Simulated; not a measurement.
# MnV: molecular dynamics by PAW and LAPW

How do the atoms of MnV move (20 steps of 3 fs at constant energy, with velocities drawn for 800 K), by PAW and LAPW? Both runs start alike, so that frozen cores can be judged against all electrons.

Method: DFT LDA, scalar-relativistic.

## 1. The structure to begin with

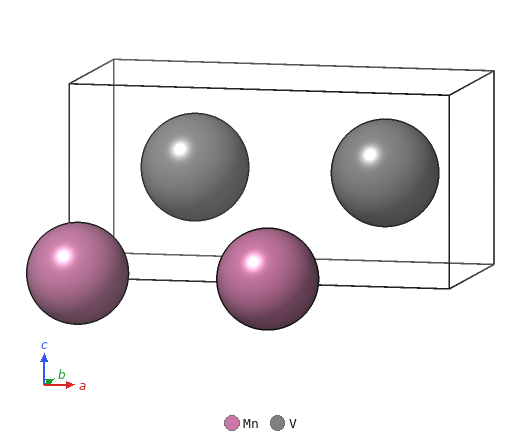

Start, viewed slightly off an axis; manganese pink, vanadium grey. Each atom of the cell is drawn once.

Structure file:

```
Mn V
1.0
     5.80000    0.00000    0.00000
     0.00000    2.90000    0.00000
     0.00000    0.00000    2.90000
Mn V
2 2
Direct
  0.00000 0.00000 0.00000
  0.50000 0.00000 0.00000
  0.25000 0.50000 0.50000
  0.75000 0.50000 0.50000
```

The geometry is a database entry used as it stands. It may stem from high pressure or temperature, or be incomplete, so it serves as a test cell.

## 2. PAW with frozen cores

The input, input.yaml:

```yaml
crystal:
  lattice:
    - [5.8, 0.0, 0.0]
    - [0.0, 2.9, 0.0]
    - [0.0, 0.0, 2.9]
  atoms:
    - { symbol: Mn, position: [0.0, 0.0, 0.0], spin: 4.0 }
    - { symbol: Mn, position: [0.5, 0.0, 0.0], spin: 4.0 }
    - { symbol: V, position: [0.25, 0.5, 0.5], spin: 1.5 }
    - { symbol: V, position: [0.75, 0.5, 0.5], spin: 1.5 }
magnetization:
  spin_polarized: true
kpoints:
  mp_grid: { grid: [4, 7, 7] }
scf:
  occupations: { method: fermi_dirac, width: 0.08 }
hamiltonian:
  xc: lda
  pseudopotentials: { kind: paw }
output:
  forces: true
  stress: true
md:
  timestep: 3.0
  n_steps: 20
  ensemble: nve
  temperature: 800
  initial_velocities: maxwell_boltzmann
  seed: 994469
```

The run is started by

```bash
> dft run input.yaml --threads 2 --pin off --max-ram 6144MiB --backend cpu --events-out ev --progress --plain --runs-dir out
```

Standard output (excerpt; [...] marks lines left out):

```text
Warning: md: disabling space-group detection — thermal motion breaks the input geometry's symmetry, so no spatial operation reduces the k-mesh or symmetrises the density; time reversal is kept, so that k and −k are solved as one point where they differ and the mesh holds both, and exact [...]
Warning: output.stress: scf.convergence.dr2_threshold = 4e-9 eV (the default of an md: trajectory) is looser than the 4e-10 eV advised for a printed stress (1e-10 eV for each atom of the cell: 4). What an SCF threshold leaves in a stress goes as its square root, and in the free energy as [...]
Pseudopotentials: kind: paw
Pseudopotential: Mn, paw, valence charge 15, recommended cutoff 420 eV (normal)
Pseudopotential: V, paw, valence charge 13, recommended cutoff 420 eV (normal)
Functional definition: SPW92
[...]
Crystal: 4 atoms, lattice volume = 48.778 Å³
Basis set: ecut = 420 eV, 943 PW (Γ)
Bands: 41, of which v1, the nominal top of the filled ones, is band 28 counted from 1 (27 counted from 0)
Symmetry: 1 space group operations
k-points: 99 of 196 (time reversal used)
[...]
Starting moments: Σ|m| = 11 μB on 4 of 4 sites
[...]
SCF iter   1: F=—  HF=-13399.279948 eV  |F-HF|=—  |Δ(HF+E_count)|=         —  Δρ=1.43e-1 (↑1.43e-1 ↓5.56e-2)  dr2=5.00e0  dr2_m=3.88e0  M=6.553 μB ∫|m|=6.608 μB  β_m=0.30  ethr=3.10e-3  ⟨swp⟩=4.3  Hψ=24420  notcnv=0
[...]
spin=Collinear: Kerker preconditioning applied to the charge; magnetization (m = ρ↑ − ρ↓) channel mixes plain (no charge-response kernel on spin).
[...]
WARN: the starting moments were not kept: the SCF closed with an absolute magnetisation of 6.2e-6 μB, where they sum to 11 μB in size (4 sites). That is at most 0.1 of that sum. Measured as dr2_m measures the in/out step, that magnetisation stands 1.1e-11 eV from none, at or under the [...]
md step     0: t =     0.00 fs  T =   800.0 K  F+E_penalty+E_count = -13404.48176626 eV  E_kin = 0.310224 eV  conserved = -13404.17154226 eV  P_inst = -20.6658 GPa  (17 SCF iters)
[...]
Starting moments: Σ|m| = 11 μB on 4 of 4 sites; this step starts from the density that it was given
[...]
spin=Collinear: Kerker preconditioning applied to the charge; magnetization (m = ρ↑ − ρ↓) channel mixes plain (no charge-response kernel on spin).
[...]
SCF iter   9: F=—  HF=-13404.476427 eV  |F-HF|=—  |Δ(HF+E_count)|=   1.35e-8  Δρ=1.31e-5 (↑1.06e-5 ↓1.31e-5)  dr2=2.68e-7  dr2_m=1.23e-9  M=-0.000 μB ∫|m|=0.000 μB  β_m=0.72  ethr=1.21e-9  ⟨swp⟩=2.0  Hψ=10674  notcnv=0  defer=2
```

## 3. The output, continued: 20 steps of 3.0 fs from 800 K

The log, continued (excerpt; [...] marks lines left out):

```text
SCF iter  10: F=—  HF=-13404.476427 eV  |F-HF|=—  |Δ(HF+E_count)|=   3.18e-8  Δρ=3.35e-6 (↑2.38e-6 ↓3.35e-6)  dr2=2.47e-8  dr2_m=1.15e-9  M=-0.000 μB ∫|m|=0.000 μB  β_m=0.86  ethr=4.79e-10  ⟨swp⟩=2.1  Hψ=10462  notcnv=0  defer=2
[...]
md step     1: t =     3.00 fs  T =   786.3 K  F+E_penalty+E_count = -13404.47642727 eV  E_kin = 0.304913 eV  conserved = -13404.17151395 eV  P_inst = -20.6298 GPa  (15 SCF iters)
[...]
md step     6: t =    18.00 fs  T =   414.5 K  F+E_penalty+E_count = -13404.33154067 eV  E_kin = 0.160735 eV  conserved = -13404.17080542 eV  P_inst = -19.5897 GPa  (10 SCF iters)
[...]
md step    11: t =    33.00 fs  T =   105.1 K  F+E_penalty+E_count = -13404.21104612 eV  E_kin = 0.040745 eV  conserved = -13404.17030064 eV  P_inst = -18.5491 GPa  (9 SCF iters)
[...]
Free energy (F): -13404.367092 eV
[...]
E sigma→0 (E₀):  -13404.346152 eV
Entropy (-TS):   -0.041880 eV (-10.470 meV/atom)
Fermi energy:    17.965430 eV
[...]
--- Forces (eV/Å), atoms counted from 1 ---
  atom   1  Mn     0.15822013    -0.14583803     0.52356332
  atom   2  Mn     0.16804901    -0.30783245     0.08647300
  atom   3  V      0.05869236    -0.24054743    -0.54377850
  atom   4  V     -0.38496123     0.69421920    -0.06625820
[...]
--- Stress (GPa, compression-positive) ---
      -20.253333      -0.106084       0.059883
       -0.106084     -20.467353       0.303200
        0.059883       0.303200     -19.823231
  P = ⅓ Tr σ = -20.1813 GPa (-201.813 kbar)
--- MD trajectory: 20 steps, t = 0.0 → 60.0 fs ---
  final state: T = 504.9 K   F+E_penalty+E_count = -13404.36709205 eV   E_kin = 0.195780 eV
  conserved energy: peak-to-peak 1.242e-3 eV (3.104e-4 eV/atom) over 60.0 fs
```

Run time: 7 min. Hardware: 2 threads of Intel Xeon Platinum 8375C at 2.90GHz (Ice Lake), shared host.

## 4. What the atoms did

Every step; energies are changes from step 0; msd is the mean square displacement from the start, the centre of mass held:

```tsv
time (fs)	T (K)	potential energy change (meV/atom)	total energy change (meV/atom)	pressure (GPa)	msd V (Å²)	msd Mn (Å²)
0.0	800	0.0	0.00	-20.7	0.000	0.000
3.0	786	1.3	0.01	-20.6	0.000	0.000
6.0	746	5.2	0.03	-20.5	0.001	0.001
9.0	684	11.3	0.06	-20.4	0.002	0.002
12.0	603	19.2	0.10	-20.1	0.004	0.004
15.0	511	28.2	0.14	-19.9	0.005	0.006
18.0	415	37.6	0.18	-19.6	0.007	0.008
21.0	321	46.6	0.23	-19.3	0.009	0.009
24.0	239	54.7	0.26	-19.0	0.012	0.011
27.0	172	61.1	0.29	-18.8	0.014	0.012
30.0	127	65.6	0.31	-18.7	0.016	0.013
33.0	105	67.7	0.31	-18.5	0.017	0.013
36.0	107	67.5	0.30	-18.5	0.019	0.013
39.0	132	65.0	0.28	-18.5	0.020	0.012
42.0	175	60.8	0.25	-18.6	0.021	0.011
45.0	232	55.2	0.21	-18.8	0.022	0.010
48.0	297	48.9	0.17	-18.9	0.022	0.008
51.0	362	42.6	0.13	-19.1	0.022	0.007
54.0	422	36.7	0.09	-19.3	0.021	0.005
57.0	471	32.0	0.07	-19.5	0.021	0.004
60.0	505	28.7	0.06	-19.6	0.020	0.003
```

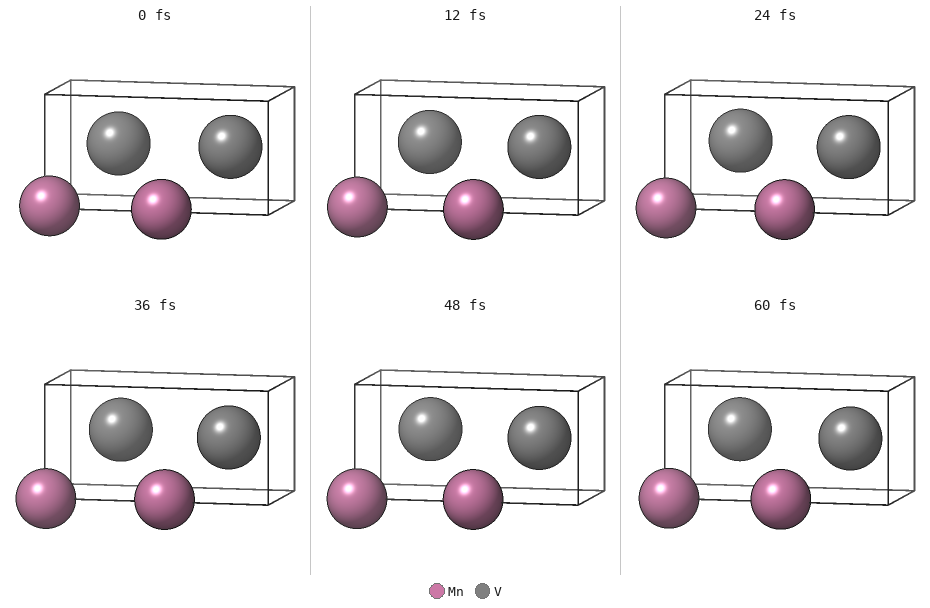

The system at six times, viewed slightly off an axis. Each atom of the cell is drawn once. Atoms are followed across the cell's faces.

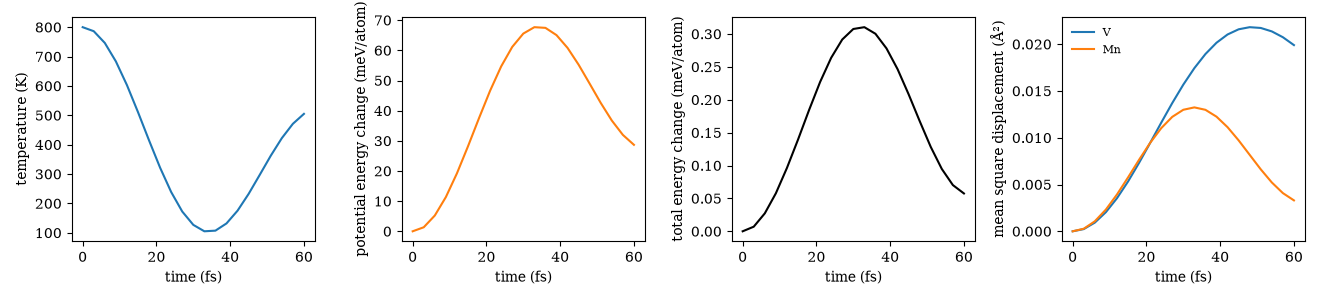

Traces against time; each panel has its own scale.

## 5. Frames from the trajectory

Extended XYZ, with forces in eV/Å:

```xyz
4
Lattice="5.800 0.000 0.000 0.000 2.900 0.000 0.000 0.000 2.900" Properties=species:S:1:pos:R:3:forces:R:3 pbc="T T T" time_fs=6.0 T=746 dE=0.0209
Mn   -0.031    0.009   -0.017    0.443   -0.075    0.122
Mn    2.924    0.015   -0.003   -0.410   -0.125    0.033
V     1.465    1.459    1.469   -0.252    0.016   -0.101
V     4.343    1.416    1.453    0.219    0.184   -0.053
4
Lattice="5.800 0.000 0.000 0.000 2.900 0.000 0.000 0.000 2.900" Properties=species:S:1:pos:R:3:forces:R:3 pbc="T T T" time_fs=15.0 T=511 dE=0.1127
Mn   -0.071    0.020   -0.040    0.996   -0.197    0.286
Mn    2.955    0.036   -0.008   -0.963   -0.327    0.081
V     1.483    1.472    1.495   -0.506    0.030   -0.227
V     4.335    1.368    1.456    0.472    0.494   -0.140
4
Lattice="5.800 0.000 0.000 0.000 2.900 0.000 0.000 0.000 2.900" Properties=species:S:1:pos:R:3:forces:R:3 pbc="T T T" time_fs=24.0 T=239 dE=0.2187
Mn   -0.098    0.029   -0.059    1.359   -0.317    0.430
Mn    2.973    0.052   -0.011   -1.306   -0.507    0.126
V     1.494    1.485    1.518   -0.595    0.025   -0.332
V     4.334    1.327    1.458    0.541    0.799   -0.224
4
Lattice="5.800 0.000 0.000 0.000 2.900 0.000 0.000 0.000 2.900" Properties=species:S:1:pos:R:3:forces:R:3 pbc="T T T" time_fs=30.0 T=127 dE=0.2622
Mn   -0.105    0.033   -0.068    1.467   -0.376    0.509
Mn    2.974    0.059   -0.013   -1.363   -0.585    0.143
V     1.496    1.494    1.530   -0.574    0.009   -0.390
V     4.337    1.307    1.457    0.470    0.952   -0.262
4
Lattice="5.800 0.000 0.000 0.000 2.900 0.000 0.000 0.000 2.900" Properties=species:S:1:pos:R:3:forces:R:3 pbc="T T T" time_fs=36.0 T=107 dE=0.2698
Mn   -0.103    0.034   -0.075    1.450   -0.403    0.567
Mn    2.967    0.062   -0.013   -1.271   -0.615    0.147
V     1.494    1.504    1.540   -0.503   -0.019   -0.440
V     4.344    1.292    1.454    0.324    1.037   -0.273
4
Lattice="5.800 0.000 0.000 0.000 2.900 0.000 0.000 0.000 2.900" Properties=species:S:1:pos:R:3:forces:R:3 pbc="T T T" time_fs=45.0 T=232 dE=0.2209
Mn   -0.083    0.031   -0.077    1.177   -0.370    0.606
Mn    2.942    0.060   -0.012   -0.880   -0.568    0.132
V     1.486    1.517    1.549   -0.330   -0.079   -0.504
V     4.359    1.284    1.447    0.033    1.017   -0.234
4
Lattice="5.800 0.000 0.000 0.000 2.900 0.000 0.000 0.000 2.900" Properties=species:S:1:pos:R:3:forces:R:3 pbc="T T T" time_fs=54.0 T=422 dE=0.1469
Mn   -0.047    0.023   -0.071    0.628   -0.254    0.580
Mn    2.905    0.050   -0.009   -0.279   -0.430    0.106
V     1.472    1.530    1.551   -0.104   -0.166   -0.544
V     4.374    1.292    1.436   -0.245    0.850   -0.142
4
Lattice="5.800 0.000 0.000 0.000 2.900 0.000 0.000 0.000 2.900" Properties=species:S:1:pos:R:3:forces:R:3 pbc="T T T" time_fs=60.0 T=505 dE=0.1147
Mn   -0.018    0.015   -0.063    0.158   -0.146    0.524
Mn    2.877    0.040   -0.006    0.168   -0.308    0.086
V     1.462    1.536    1.547    0.059   -0.241   -0.544
V     4.382    1.304    1.427   -0.385    0.694   -0.066
```

(Continued in part 2 of 2.)
